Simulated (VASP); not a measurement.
# NbC (Niobocarbide): structure and properties in VASP, part 4 of 4

Aim: relax NbC (Niobocarbide), then compute properties on the relaxed cell. The start is a cell from a database of measured crystal structures.

VASP 6.6.1; PBE with D3(BJ); plane waves and PAW (Nb_sv, C).

Still holding for the runs below: This run has no spin polarisation. Its electron count is odd, so without a moment it is a metal by construction. The k-mesh is coarse for a metal.

So far. Step 11 (Volume scan with PBE + D3(BJ) (run 4)): The pressure falls from 6.63 to -0.05 GPa, so it vanishes between these two volumes.

**12. Volume scan with PBE + D3(BJ) (run 5)**

The input, INCAR:

```
SYSTEM = NbC
PREC = Accurate
ENCUT = 520
EDIFF = 1E-06
NELM = 100
ISMEAR = 0
SIGMA = 0.05
LREAL = .FALSE.
ALGO = Normal
GGA = PE
IVDW = 12
NBANDS = 14
LASPH = .TRUE.
LORBIT = 11
LWAVE = .FALSE.
LCHARG = .FALSE.
KPAR = 2
ISIF = 2
```

The input, POSCAR:

```
NbC
1.0
    0.0000000000      2.2385061886      2.2385061886
    2.2385061886      0.0000000000      2.2385061886
    2.2385061886      2.2385061886      0.0000000000
Nb C
1 1
Direct
    0.0000000000      0.0000000000      0.0000000000
    0.5000000000      0.5000000000      0.5000000000
```

The input, KPOINTS:

```
Automatic mesh
0
Gamma
7 7 7
0 0 0
```

PAW data sets: Nb_sv and C (PBE family, release 64).

Launch:

```console
> mpirun -np 2 vasp_std
```

Log:

```text
[... set-up lines as in an earlier step ...]
 entering main loop
       N       E                     dE             d eps       ncg     rms          rms(c)
DAV:   1     0.146817242134E+03    0.14682E+03   -0.89106E+03   560   0.120E+03
DAV:   2    -0.169078097607E+02   -0.16373E+03   -0.15541E+03   674   0.435E+02
DAV:   3    -0.238345417907E+02   -0.69267E+01   -0.67548E+01   820   0.764E+01
DAV:   4    -0.242817587330E+02   -0.44722E+00   -0.44646E+00   810   0.193E+01
[...]
DAV:  10    -0.205416428843E+02   -0.49210E-03   -0.14723E-03   750   0.474E-01    0.383E-02
DAV:  11    -0.205416091236E+02    0.33761E-04   -0.12456E-04   714   0.900E-02    0.152E-02
DAV:  12    -0.205416082646E+02    0.85900E-06   -0.79764E-06   776   0.305E-02
   1 F= -.21515334E+02 E0= -.21514319E+02  d E =-.203090E-02
```

It took 5.6 s on 2 MPI ranks of Intel Xeon Platinum 8488C (Sapphire Rapids), shared host; peak memory 0.27 GiB; 7.2 s of CPU time.

Parts of OUTCAR (step 12):

```text
 Edisp (eV)   -0.97373

  Total      -0.85843    -0.85843    -0.85843    -0.00000    -0.00000     0.00000
  in kB     -61.30680   -61.30680   -61.30680    -0.00000    -0.00000     0.00000
  external pressure =      -61.31 kB  Pullay stress =        0.00 kB

 POSITION                                       TOTAL-FORCE (eV/Angst)
 -----------------------------------------------------------------------------------
      0.00000      0.00000      0.00000        -0.000000      0.000000     -0.000000
      2.23851      2.23851      2.23851         0.000000     -0.000000      0.000000
 -----------------------------------------------------------------------------------
    total drift:                                0.000000     -0.000000     -0.000000

  FREE ENERGIE OF THE ION-ELECTRON SYSTEM (eV)
  ---------------------------------------------------
  free  energy   TOTEN  =       -21.5153343386 eV

  energy  without entropy=      -21.5133034393  energy(sigma->0) =      -21.51431889

[... 1 part as in an earlier step ...]

[... 2 further parts left out ...]
[key lines of the parts left out:]
E-fermi :  12.6151
```

The pressure falls from -0.05 to -6.13 GPa.

The run ends at a pressure of -6.13 GPa.

**13. Volume scan with PBE + D3(BJ) (run 6)**

INCAR is that of step 12.

The input, POSCAR:

```
NbC
1.0
    0.0000000000      2.2530423503      2.2530423503
    2.2530423503      0.0000000000      2.2530423503
    2.2530423503      2.2530423503      0.0000000000
Nb C
1 1
Direct
    0.0000000000      0.0000000000      0.0000000000
    0.5000000000      0.5000000000      0.5000000000
```

KPOINTS is that of step 12.

Launch:

```console
> mpirun -np 2 vasp_std
```

Log:

```text
[... set-up lines as in an earlier step ...]
 entering main loop
       N       E                     dE             d eps       ncg     rms          rms(c)
DAV:   1     0.144798542705E+03    0.14480E+03   -0.89335E+03   560   0.121E+03
DAV:   2    -0.169528971836E+02   -0.16175E+03   -0.15271E+03   680   0.427E+02
DAV:   3    -0.238751664490E+02   -0.69223E+01   -0.67311E+01   798   0.780E+01
DAV:   4    -0.242996322556E+02   -0.42447E+00   -0.42368E+00   820   0.181E+01
[...]
DAV:  10    -0.205371850237E+02   -0.47061E-03   -0.13808E-03   738   0.467E-01    0.375E-02
DAV:  11    -0.205371529911E+02    0.32033E-04   -0.13738E-04   750   0.924E-02    0.172E-02
DAV:  12    -0.205371523358E+02    0.65530E-06   -0.96403E-06   718   0.306E-02
   1 F= -.21491460E+02 E0= -.21490440E+02  d E =-.203865E-02
```

Run time: 7.4 s. Hardware: 2 MPI ranks; peak memory 0.27 GiB; 10 s of CPU time.

OUTCAR, selected parts (step 13):

```text
 Edisp (eV)   -0.95431

  Total      -1.65139    -1.65139    -1.65139     0.00000    -0.00000     0.00000
  in kB    -115.67035  -115.67035  -115.67035     0.00000    -0.00000     0.00000
  external pressure =     -115.67 kB  Pullay stress =        0.00 kB

 POSITION                                       TOTAL-FORCE (eV/Angst)
 -----------------------------------------------------------------------------------
      0.00000      0.00000      0.00000         0.000000      0.000000      0.000000
      2.25304      2.25304      2.25304        -0.000000      0.000000      0.000000
 -----------------------------------------------------------------------------------
    total drift:                                0.000000     -0.000000     -0.000000

  FREE ENERGIE OF THE ION-ELECTRON SYSTEM (eV)
  ---------------------------------------------------
  free  energy   TOTEN  =       -21.4914595115 eV

  energy  without entropy=      -21.4894208639  energy(sigma->0) =      -21.49044019

[... 1 part as in an earlier step ...]

[... 2 further parts left out ...]
[key lines of the parts left out:]
E-fermi :  12.3287
```

The pressure falls from -6.13 to -11.57 GPa.

The run ends at a pressure of -11.57 GPa.

**14. Volume scan with PBE + D3(BJ) (run 7)**

A prediction first. A parabola through the 6 pressures of evenly scaled cells so far, P = -0.08 -319.3 t +681 t² GPa with t = ln(V/V₁) and V₁ the volume at scale 1, gives -16.37 GPa at t = +0.0583.

INCAR is that of step 13.

The input, POSCAR:

```
NbC
1.0
    0.0000000000      2.2673933255      2.2673933255
    2.2673933255      0.0000000000      2.2673933255
    2.2673933255      2.2673933255      0.0000000000
Nb C
1 1
Direct
    0.0000000000      0.0000000000      0.0000000000
    0.5000000000      0.5000000000      0.5000000000
```

KPOINTS is that of step 13.

Launch:

```console
> mpirun -np 2 vasp_std
```

Log:

```text
[... set-up lines as in an earlier step ...]
 entering main loop
       N       E                     dE             d eps       ncg     rms          rms(c)
DAV:   1     0.142477394268E+03    0.14248E+03   -0.89670E+03   560   0.121E+03
DAV:   2    -0.161877257338E+02   -0.15867E+03   -0.15031E+03   656   0.421E+02
DAV:   3    -0.237486279189E+02   -0.75609E+01   -0.73536E+01   758   0.787E+01
DAV:   4    -0.242962318812E+02   -0.54760E+00   -0.54680E+00   840   0.203E+01
[...]
DAV:  11    -0.205177906949E+02    0.27188E-04   -0.11915E-04   736   0.849E-02    0.173E-02
DAV:  12    -0.205177902146E+02    0.48027E-06   -0.10122E-05   808   0.336E-02    0.253E-03
DAV:  13    -0.205177899971E+02    0.21749E-06   -0.27310E-07   424   0.788E-03
   1 F= -.21453446E+02 E0= -.21452421E+02  d E =-.204850E-02
```

The job ended after 5.4 s (2 MPI ranks; peak memory 0.27 GiB; 7.6 s of CPU time).

Parts of OUTCAR (step 14):

```text
 Edisp (eV)   -0.93566

  Total      -2.38598    -2.38598    -2.38598     0.00000    -0.00000     0.00000
  in kB    -163.97093  -163.97093  -163.97093     0.00000    -0.00000     0.00000
  external pressure =     -163.97 kB  Pullay stress =        0.00 kB

 POSITION                                       TOTAL-FORCE (eV/Angst)
 -----------------------------------------------------------------------------------
      0.00000      0.00000      0.00000         0.000000      0.000000      0.000000
      2.26739      2.26739      2.26739         0.000000     -0.000000     -0.000000
 -----------------------------------------------------------------------------------
    total drift:                                0.000000     -0.000000     -0.000000

  FREE ENERGIE OF THE ION-ELECTRON SYSTEM (eV)
  ---------------------------------------------------
  free  energy   TOTEN  =       -21.4534455463 eV

  energy  without entropy=      -21.4513970417  energy(sigma->0) =      -21.45242129

[... 1 part as in an earlier step ...]

[... 2 further parts left out ...]
[key lines of the parts left out:]
E-fermi :  12.0508
```

The pressure falls from -11.57 to -16.40 GPa. The parabola predicted -16.37 GPa, +0.02 GPa off.

**15. Comparing the runs**

Times are for 2 MPI ranks of Intel Xeon Platinum 8488C (Sapphire Rapids), shared host. Results by setting:

```
no.  volume scale  energy above the lowest point (meV/atom)  pressure (GPa)   time  memory (GiB)
  1          0.94                                     43.98           22.30  6.8 s          0.27
  2          0.96                                     18.92           14.07  7.6 s          0.27
  3          0.98                                      4.62           6.632    7 s          0.27
  4             1                                         0        -0.05039  7.8 s          0.27
  5          1.02                                      4.09          -6.131  5.6 s          0.27
  6          1.04                                     16.03          -11.57  7.4 s          0.27
  7          1.06                                     35.03          -16.40  5.4 s          0.27
```

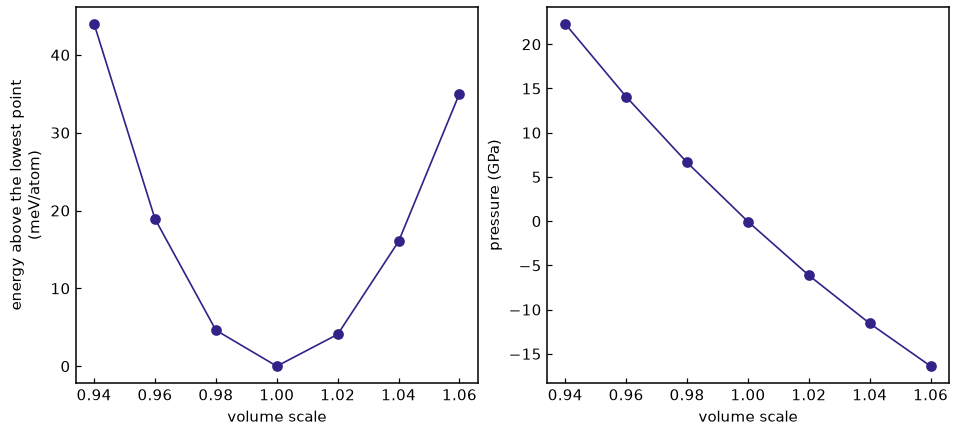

The series as plots.

**16. Fit for PBE + D3(BJ)**

This step: Birch-Murnaghan fit, PBE with D3(BJ); plane waves and PAW (VASP 6.6.1).

No new run; the numbers come from the runs before.

This step gave:

```
pressure derivative of the bulk modulus : 4.237
r.m.s. error of the fit                 : 1.89e-6 eV/atom
minimum inside the sampled range        : yes
bulk modulus                            : 316.7 GPa
equilibrium volume of the fit           : 11.00 Å³/atom
```

The energy above the fitted minimum by volume:

```
volume (Å³/atom)  energy above the fitted minimum (eV/atom)
          10.337                                     0.0440
          10.557                                     0.0189
          10.777                                    0.00462
          10.997                                     3.7e-6
          11.217                                    0.00409
          11.437                                     0.0160
          11.657                                     0.0350
```

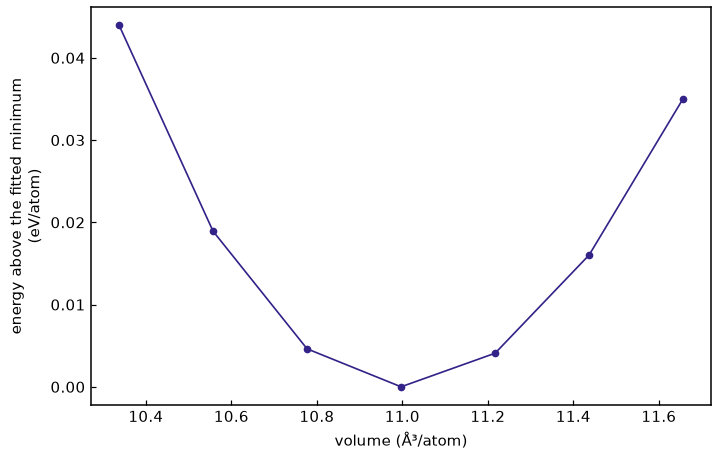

Energy above the fitted minimum, plotted against volume.

The fitted volume lies +0.03 % from the relaxed one.

**17. Summary of results**

| Item | Value |
| --- | --- |
| relaxed volume | 11.00 Å³/atom |
| relaxed conventional cell a, b, c | 4.448, 4.448, 4.448 Å |
| space group after relaxing, within 0.02 Å | Fm-3m (No. 225) |
| band gap | none, a metal |
| DOS at the Fermi level | 0.728 states/eV/cell |
| highest zone-centre mode | 544 cm⁻¹ |
| bulk modulus from the fit | 317 GPa |
| volume from the fit | 11.0 Å³/atom |

**Reading.** With PBE + D3(BJ), NbC (Niobocarbide) relaxes to 11.00 Å³/atom in space group Fm-3m (held by the symmetry of the run), comes out as a metal and has a bulk modulus of 317 GPa. Against the listed cell the volume lies -1.4 %. Band structure (PBE + D3(BJ)): Of the bands kept, 3 cross the Fermi level on this path. Vibrations at Γ (PBE + D3(BJ)): The highest mode in this list at Γ, 543.7 cm⁻¹, is mostly motion of C (89 % of the kinetic energy). Spin-orbit coupling is left out; it would split some degenerate bands. The k-sampling is coarse for a metal, so the Fermi level, pressures and the shape of the cell carry errors. With an odd electron count and no spin the cell is a metal by construction. Modes at Γ alone can't show that the crystal is stable at other wave vectors. No search among competing phases was made, and a listed structure need not be the one stable at ambient conditions. All values are for a static lattice at zero temperature.

[Lines on the potential files, build, host, timing and source positions are cut from VASP's logs without a mark.]

[Logs are printed without paths, hosts, clocks, repeated set-up lines and the standing remarks that a program may print on its own settings, such as how far it seeks lower states.]

[Hosts, paths, dates, database ids (printed as entryN), source tags and the programs' standing remarks are cut or masked in the printed files.]

[A measured line is paired with the nearest computed mode of its activity, which favours agreement.]

[In band tables of VASP the shares of atoms and orbitals are scaled to a sum of 1 inside the atoms' spheres.]
